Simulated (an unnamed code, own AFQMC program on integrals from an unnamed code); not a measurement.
# SiH3Cl (singlet): quantum Monte Carlo beside coupled cluster at distance Cl1–H2 along a hydrogen transfer = 1.393 Å, cc-pVTZ, part 2 of 2

unnamed code, Gaussian basis, and an in-house AFQMC program on its integrals; all values are calculated; cc-pVTZ, frozen cores. Earlier steps stand in the parts before.

## Step 13: Phaseless AFQMC, single-determinant trial on RHF

It reads the integrals that the CCSD(T) run on this determinant wrote.

Run with:

```
$ afqmc ham --method phaseless --trial hf --walkers 2100 --populations 20 --least-time 40 --time-step 0.005 --steps-per-block 20 --equilibration-blocks 112 --max-blocks 4000 --target-error 0.0011 --factor-cut 1e-05 --seed 1767 --taylor-order 6
```

The program printed:

```text
orbitals 100  electrons 7 7  factors 621 of 633
reference energy -750.10142876 Eh
CCSD correlation -0.37309936 Eh in 14 cycles, weight of the determinant in the CISD state 0.8320
energy of the start -750.101429 Eh
 block  time / (1/Eh)  mean weight  energy / Eh
     1     0.100  1.0018  -750.189175
     2     0.200  1.0019  -750.248780
     3     0.300  1.0021  -750.295342
     4     0.400  1.0017  -750.331028
     5     0.500  1.0021  -750.355326
     6     0.600  1.0010  -750.377567
     7     0.700  1.0013  -750.392631
     8     0.800  1.0013  -750.405706
     9     0.900  1.0009  -750.418136
    10     1.000  1.0008  -750.425104
    17     1.700  0.9995  -750.463469
    25     2.500  1.0000  -750.485045
    33     3.300  0.9998  -750.487915
    41     4.100  1.0002  -750.486941
    49     4.900  1.0002  -750.492958
    57     5.700  1.0004  -750.481775
    65     6.500  1.0005  -750.494469
    73     7.300  0.9998  -750.510133
    81     8.100  0.9999  -750.493450
    89     8.900  1.0002  -750.501049
    97     9.700  1.0001  -750.498275
   105    10.500  1.0001  -750.495330
   113    11.300  0.9997  -750.499730
   121    12.100  1.0000  -750.493196
   129    12.900  0.9995  -750.498058
   137    13.700  0.9995  -750.493938
   145    14.500  1.0001  -750.494716
   153    15.300  0.9999  -750.493724
   161    16.100  1.0003  -750.498255
   169    16.900  0.9995  -750.490483
   177    17.700  1.0011  -750.498928
   185    18.500  1.0000  -750.492102
   193    19.300  1.0000  -750.493644
   201    20.100  0.9995  -750.496793
   209    20.900  0.9997  -750.490800
   217    21.700  0.9999  -750.482856
   225    22.500  0.9997  -750.481134
   233    23.300  0.9997  -750.489750
   241    24.100  1.0004  -750.486031
   249    24.900  1.0000  -750.497498
   257    25.700  0.9997  -750.493304
   265    26.500  1.0003  -750.494805
   273    27.300  0.9996  -750.488750
   281    28.100  1.0004  -750.494103
   289    28.900  1.0003  -750.486883
   297    29.700  1.0003  -750.491397
   305    30.500  1.0001  -750.495518
   313    31.300  0.9994  -750.489987
   321    32.100  1.0005  -750.495099
   329    32.900  0.9994  -750.487211
   337    33.700  1.0008  -750.488275
   345    34.500  1.0010  -750.494152
error from the spread of 20 populations
energy -750.492527 +/- 0.001090 Eh
```

Hardware: 1 × NVIDIA H100 80GB HBM3 with 2 threads of AMD EPYC 7R13 (Zen 3), shared host.

Energy -20421.9420 ± 0.0297 eV. Caveats: constraint bias not in the error.

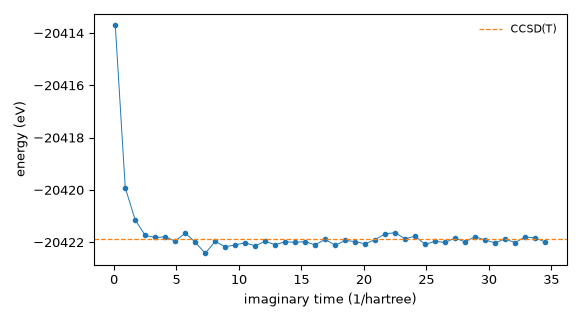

Block energies along the walk.

## Step 14: UHF

Contents of in.yaml:

```yaml
crystal:
  periodic: [false, false, false]
  atoms:
    - {symbol: Cl, position_ang: [-1.450135, 0.026478, 0.000000]}
    - {symbol: H, position_ang: [-0.057135, 0.026478, 0.000000]}
    - {symbol: Si, position_ang: [1.668865, 0.026478, 0.000000]}
    - {symbol: H, position_ang: [2.281045, -0.847806, 1.090012]}
    - {symbol: H, position_ang: [2.281045, -0.847806, -1.090012]}
basis:
  gaussian: {orbitals: cc-pVTZ}
magnetization: {spin_polarized: true, initial_magnetization: 0}
hamiltonian: {xc: hf}
output: {orbitals: {seedname: orbitals}}
```

Run with:

```
$ dft run in.yaml --threads 1 --pin off --events-out ev --progress --plain --max-ram 15360MiB --backend cuda --devices 0, --max-vram 18GiB
```

The program printed:

```text
Functional definition: HF
  name "HF"
  cite "Fock, Z. Phys. 61, 126 (1930) doi:10.1007/BF01340294"
  parent pbe
  exchange = exact_x
  correlation = 0
906 factors; their error is unknown
mean field evaluation 1: about -20409.6923 eV, gradient 1.1e1 eV
mean field evaluation 2: about -20410.5944 eV, gradient 4.8e0 eV
mean field evaluation 4: about -20410.7593 eV, gradient 4.4e-1 eV
mean field evaluation 8: about -20411.2983 eV, gradient 7.1e-1 eV
mean field evaluation 16: about -20411.4048 eV, gradient 8.4e-1 eV
mean field -20411.55102837 eV, -750.1106648464 hartree, gradient 1.1e-5 eV, S^2 0.585833; 1 other end points of the search recorded, 0 dependent functions left out
reference -20411.55102837 eV, -750.1106648464 hartree; 17, 17 occupied and 93, 93 virtual orbitals, 906 factors
Total energy: -20411.55102837 eV, -750.1106648464 hartree
```

It took 1.4 s on 1 × NVIDIA H100 80GB HBM3 with 1 thread of AMD EPYC 7R13 (Zen 3), shared host; peak host memory 1.9 GiB.

From the report: ⟨S²⟩ of the determinant 0.586 (pure singlet: 0.00). The determinant is far from a pure spin state, so its energy mixes those of several spin states (harmless only where they are near-degenerate, as at dissociation).

## Step 15: CCSD(T) on UHF

in.yaml, as its differences from that of step 14:

```diff
@@ -11,3 +11,2 @@
 magnetization: {spin_polarized: true, initial_magnetization: 0}
-hamiltonian: {xc: hf}
-output: {orbitals: {seedname: orbitals}}
+correlation: {method: ccsd_t, electrons: outside_noble_gas, hamiltonian_folder: ham}
```

The command is unchanged.

The program printed, shortened:

```text
Functional definition: HF
  name "HF"
  cite "Fock, Z. Phys. 61, 126 (1930) doi:10.1007/BF01340294"
  parent pbe
[...]
633 factors; integrals over basis functions are off by at most 1.3e-3 eV
[...]
mean field -20411.55155788 eV, -750.1106843054 hartree, gradient 2.5e-6 eV, S^2 0.585833; 4 other end points of the search recorded, 0 dependent functions left out
determinant -20411.55155788 eV, -750.1106843054 hartree, with singles and doubles -20421.46438034 eV, -750.4749738120 hartree
determinant -20408.18918025 eV, -749.9871192067 hartree, with singles and doubles -20417.77200054 eV, -750.3392813569 hartree
determinant -20408.14663747 eV, -749.9855557885 hartree, with singles and doubles -20417.65584584 eV, -750.3350127503 hartree
determinant -20411.29970170 eV, -750.1014287617 hartree, with singles and doubles -20421.58291361 eV, -750.4793298291 hartree
10 core orbitals not correlated: weight in the atoms' cores, before any rotation towards them, 1.000 or more for the frozen orbitals, at most 0.000 for the correlated occupied ones
reference -20411.55155788 eV, -750.1106843054 hartree; 7, 7 occupied and 93, 93 virtual orbitals, 633 factors
second order -8.49959583 eV of doubles, -0.00000000 eV of singles
cycle   1  -9.79573438 eV  change   -4.8e-1 eV  update   2.4e-2
[...]
cycle  12  -9.85172371 eV  change    1.3e-6 eV  update   1.6e-5
perturbative correction -0.41666287 eV, -0.0153120781 hartree
Total energy: -20421.81994446 eV, -750.4880405523 hartree
```

Run time: 3.9 s. Hardware: 1 × NVIDIA H100 80GB HBM3 with 1 thread of AMD EPYC 7R13 (Zen 3), shared host; peak host memory 1.9 GiB.

From the report: ⟨S²⟩ of the determinant 0.586 (pure singlet: 0.00); correlation -10.2684 eV; T1 0.067; largest double amplitude 0.12. The determinant is far from a pure spin state, so its energy mixes those of several spin states (harmless only where they are near-degenerate, as at dissociation).

This run also writes the integrals to the folder ham.

## Step 16: CCSDT(Q) on UHF

in.yaml, as its differences from that of step 15:

```diff
@@ -11,2 +11,2 @@
 magnetization: {spin_polarized: true, initial_magnetization: 0}
-correlation: {method: ccsd_t, electrons: outside_noble_gas, hamiltonian_folder: ham}
+correlation: {method: ccsdt_q, electrons: outside_noble_gas}
```

Same command.

The program printed, shortened:

```text
Functional definition: HF
  name "HF"
  cite "Fock, Z. Phys. 61, 126 (1930) doi:10.1007/BF01340294"
  parent pbe
[...]
1349 factors; integrals over basis functions are off by at most 1.8e-7 eV
[...]
mean field -20411.55157974 eV, -750.1106851089 hartree, gradient 2.0e-6 eV, S^2 0.585834; 4 other end points of the search recorded, 0 dependent functions left out
determinant -20411.55157974 eV, -750.1106851089 hartree, with singles and doubles -20421.46442076 eV, -750.4749752970 hartree
determinant -20408.18920869 eV, -749.9871202519 hartree, with singles and doubles -20417.77204879 eV, -750.3392831301 hartree
determinant -20408.14666282 eV, -749.9855567199 hartree, with singles and doubles -20417.65588898 eV, -750.3350143359 hartree
determinant -20411.29972261 eV, -750.1014295299 hartree, with singles and doubles -20421.58295809 eV, -750.4793314636 hartree
10 core orbitals not correlated: weight in the atoms' cores, before any rotation towards them, 1.000 or more for the frozen orbitals, at most 0.000 for the correlated occupied ones
reference -20411.55157974 eV, -750.1106851089 hartree; 7, 7 occupied and 93, 93 virtual orbitals, 1349 factors
second order -8.49962631 eV of doubles, -0.00000000 eV of singles
cycle   1  -9.30662128 eV  change   -8.1e-1 eV  update   9.3e-2
[...]
cycle  27  -10.34693417 eV  change   -4.8e-7 eV  update   3.9e-7
perturbative correction -0.03079519 eV, -0.0011317024 hartree
Total energy: -20421.92930910 eV, -750.4920596287 hartree
```

Run time: 48 s. Hardware: 1 × NVIDIA H100 80GB HBM3 with 1 thread of AMD EPYC 7R13 (Zen 3), shared host; peak host memory 1.9 GiB.

From the report: ⟨S²⟩ of the determinant 0.586 (pure singlet: 0.00); correlation -10.3777 eV; T1 0.091; largest double amplitude 0.19. The determinant is far from a pure spin state, so its energy mixes those of several spin states (harmless only where they are near-degenerate, as at dissociation).

## Step 17: Phaseless AFQMC, CISD trial on UHF

It reads the integrals that the CCSD(T) run on this determinant wrote.

Run with:

```
$ afqmc ham --method phaseless --trial cisd --walkers 2100 --populations 20 --least-time 60 --time-step 0.005 --steps-per-block 50 --equilibration-blocks 28 --max-blocks 4000 --target-error 0.00022 --factor-cut 1e-05 --start spin_pure --seed 434 --release-times 0.24,0.51,0.99,1.62,2.4 --release-step 0.03 --release-every 3 --taylor-order 6
```

The program printed:

```text
orbitals 100  electrons 7 7  factors 621 of 633
reference energy -750.11068431 Eh
CCSD correlation -0.36204439 Eh in 15 cycles, weight of the determinant in the CISD state 0.7359
energy of the start -750.409072 Eh
 block  time / (1/Eh)  mean weight  energy / Eh
     1     0.250  0.9998  -750.437263
     2     0.500  1.0006  -750.456277
     3     0.750  0.9998  -750.467794
     4     1.000  0.9997  -750.474725
     5     1.250  1.0001  -750.480231
     6     1.500  0.9996  -750.483029
     7     1.750  0.9997  -750.486143
     8     2.000  0.9997  -750.487497
     9     2.250  0.9997  -750.488608
    10     2.500  1.0002  -750.488668
    13     3.250  1.0003  -750.488995
    17     4.250  1.0004  -750.490051
    21     5.250  1.0006  -750.491770
    25     6.250  0.9995  -750.491318
    29     7.250  1.0001  -750.490891
    33     8.250  1.0004  -750.490829
    37     9.250  0.9993  -750.490334
    41    10.250  1.0000  -750.492291
    45    11.250  1.0000  -750.492602
    49    12.250  1.0002  -750.491959
    53    13.250  0.9999  -750.492286
    57    14.250  1.0003  -750.492965
    61    15.250  0.9996  -750.491047
    65    16.250  0.9995  -750.489826
    69    17.250  1.0001  -750.490582
    73    18.250  0.9993  -750.490898
    77    19.250  1.0000  -750.492027
    81    20.250  1.0003  -750.491512
    85    21.250  1.0001  -750.493183
    89    22.250  0.9998  -750.490834
    93    23.250  0.9996  -750.490267
    97    24.250  0.9997  -750.492030
   101    25.250  0.9999  -750.492716
   105    26.250  0.9996  -750.492724
   109    27.250  1.0006  -750.488811
   113    28.250  1.0003  -750.491722
   117    29.250  0.9997  -750.491175
   121    30.250  1.0008  -750.490160
   125    31.250  1.0003  -750.492903
   129    32.250  1.0001  -750.489937
   133    33.250  1.0001  -750.494756
   137    34.250  1.0004  -750.490034
   141    35.250  0.9997  -750.490137
   145    36.250  0.9995  -750.489532
   149    37.250  1.0001  -750.489278
   153    38.250  0.9998  -750.491273
   157    39.250  1.0001  -750.491388
   161    40.250  1.0000  -750.489828
   165    41.250  1.0006  -750.491633
error from the spread of 20 populations
released: time / (1/Eh)  energy / Eh  error  mean overlap
  0.24  -750.491607  0.000247  0.9964
  0.51  -750.491986  0.000231  0.9911
  0.99  -750.492307  0.000203  0.9834
  1.62  -750.492921  0.000349  0.9689
  2.40  -750.491592  0.000466  0.9698
energy -750.491248 +/- 0.000251 Eh
```

Energy -20421.9072 ± 0.0068 eV. Caveats: constraint bias not in the error.

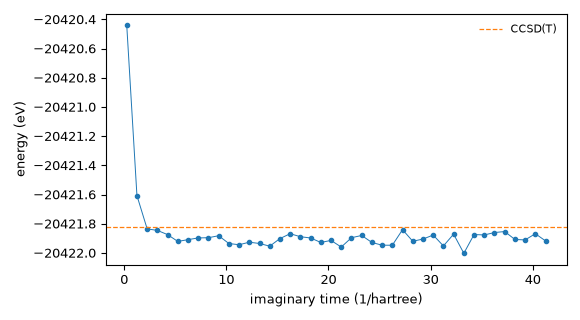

Block energies along the walk.

## Step 18: Phaseless AFQMC, single-determinant trial on UHF

It reads the integrals that the CCSD(T) run on this determinant wrote.

Run with:

```
$ afqmc ham --method phaseless --trial hf --walkers 2100 --populations 20 --least-time 40 --time-step 0.005 --steps-per-block 20 --equilibration-blocks 112 --max-blocks 4000 --target-error 0.0011 --factor-cut 1e-05 --start spin_pure --seed 1767 --taylor-order 6
```

The program printed:

```text
orbitals 100  electrons 7 7  factors 621 of 633
reference energy -750.11068431 Eh
CCSD correlation -0.36204439 Eh in 15 cycles, weight of the determinant in the CISD state 0.7359
energy of the start -750.117639 Eh
 block  time / (1/Eh)  mean weight  energy / Eh
     1     0.100  1.0017  -750.204396
     2     0.200  1.0019  -750.262720
     3     0.300  1.0021  -750.308415
     4     0.400  1.0016  -750.343050
     5     0.500  1.0022  -750.366784
     6     0.600  1.0009  -750.388194
     7     0.700  1.0013  -750.402996
     8     0.800  1.0014  -750.416200
     9     0.900  1.0007  -750.427251
    10     1.000  1.0007  -750.432516
    17     1.700  0.9996  -750.469596
    25     2.500  1.0000  -750.490364
    33     3.300  1.0001  -750.491135
    41     4.100  1.0003  -750.497287
    49     4.900  1.0000  -750.495147
    57     5.700  1.0005  -750.488825
    65     6.500  1.0005  -750.495387
    73     7.300  0.9997  -750.504369
    81     8.100  0.9999  -750.493438
    89     8.900  1.0001  -750.494109
    97     9.700  0.9999  -750.495861
   105    10.500  1.0001  -750.491208
   113    11.300  0.9999  -750.495547
   121    12.100  1.0001  -750.491029
   129    12.900  0.9994  -750.489109
   137    13.700  0.9994  -750.490298
   145    14.500  0.9999  -750.491204
   153    15.300  1.0001  -750.489841
   161    16.100  1.0003  -750.495773
   169    16.900  0.9995  -750.493289
   177    17.700  1.0007  -750.489862
   185    18.500  1.0001  -750.492221
   193    19.300  0.9998  -750.488299
   201    20.100  0.9999  -750.499652
   209    20.900  1.0000  -750.493045
   217    21.700  0.9999  -750.490162
   225    22.500  0.9999  -750.486016
   233    23.300  0.9999  -750.490731
   241    24.100  1.0004  -750.490326
   249    24.900  0.9997  -750.490470
   257    25.700  0.9998  -750.495210
   265    26.500  1.0003  -750.499195
   273    27.300  0.9996  -750.493049
   281    28.100  1.0004  -750.493141
   289    28.900  1.0003  -750.483823
   297    29.700  1.0003  -750.489035
   305    30.500  0.9996  -750.484510
   313    31.300  0.9995  -750.494433
   321    32.100  1.0006  -750.494955
   329    32.900  0.9996  -750.488810
   337    33.700  1.0009  -750.485251
   345    34.500  1.0009  -750.494193
error from the spread of 20 populations
energy -750.491871 +/- 0.001074 Eh
```

Energy -20421.9242 ± 0.0292 eV. Caveats: constraint bias not in the error.

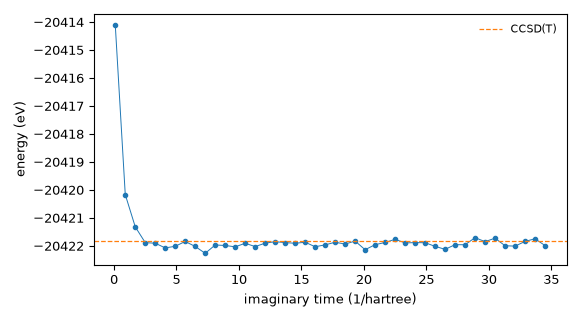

Block energies along the walk.

## Step 19: AFQMC on the ladder

On the RHF determinant, counted from CCSDT(Q) (a yardstick, not exact):

| level | energy (eV) | from CCSDT(Q) (kcal/mol) | statistical error (kcal/mol) |
| --- | --- | --- | --- |
| HF | -20411.2997 | +245.15 |  |
| MP2 | -20420.3077 | +37.42 |  |
| CCSD | -20421.4522 | +11.03 |  |
| CCSD(T) | -20421.8650 | +1.51 |  |
| CCSDT(Q) | -20421.9304 | 0.00 |  |
| Phaseless AFQMC, CISD trial, step 0.005, 2100 walkers | -20421.9176 | +0.30 | 0.14 |
| Phaseless AFQMC, single-determinant trial, step 0.005, 2100 walkers | -20421.9420 | -0.27 | 0.68 |

On the UHF determinant, counted from CCSDT(Q) (a yardstick, not exact):

| level | energy (eV) | from CCSDT(Q) (kcal/mol) | statistical error (kcal/mol) |
| --- | --- | --- | --- |
| HF | -20411.5516 | +239.32 |  |
| MP2 | -20420.0512 | +43.31 |  |
| CCSD | -20421.4033 | +12.13 |  |
| CCSD(T) | -20421.8199 | +2.52 |  |
| CCSDT(Q) | -20421.9293 | 0.00 |  |
| Phaseless AFQMC, CISD trial, step 0.005, 2100 walkers | -20421.9072 | +0.51 | 0.16 |
| Phaseless AFQMC, single-determinant trial, step 0.005, 2100 walkers | -20421.9242 | +0.12 | 0.67 |

The functionals' totals stand on their own zeros and serve differences with other points: PBE -20438.234 eV; r2SCAN -20445.808 eV; PBE0 -20439.899 eV; B3LYP -20448.688 eV; wB97M-V -20445.890 eV; B2PLYP -20440.463 eV.

## Step 20: Results

This closing draws on all 2 parts.

| quantity | value |
| --- | --- |
| CCSD(T) on RHF from CCSDT(Q) | +1.51 kcal/mol |
| Phaseless AFQMC, CISD trial on RHF from CCSDT(Q) | +0.30 ± 0.14 kcal/mol |
| Phaseless AFQMC, single-determinant trial on RHF from CCSDT(Q) | -0.27 ± 0.68 kcal/mol |
| CCSD(T) on UHF from CCSDT(Q) | +2.52 kcal/mol |
| Phaseless AFQMC, CISD trial on UHF from CCSDT(Q) | +0.51 ± 0.16 kcal/mol |
| Phaseless AFQMC, single-determinant trial on UHF from CCSDT(Q) | +0.12 ± 0.67 kcal/mol |

**Reading.** On RHF the phaseless walk with the CISD trial lies +0.30 kcal/mol from CCSDT(Q), within three error bars. On UHF the phaseless walk with the CISD trial lies +0.51 kcal/mol from CCSDT(Q), 3 times its error bar. Error bars are statistical and leave out the constraint, the time step and what remains of the start.
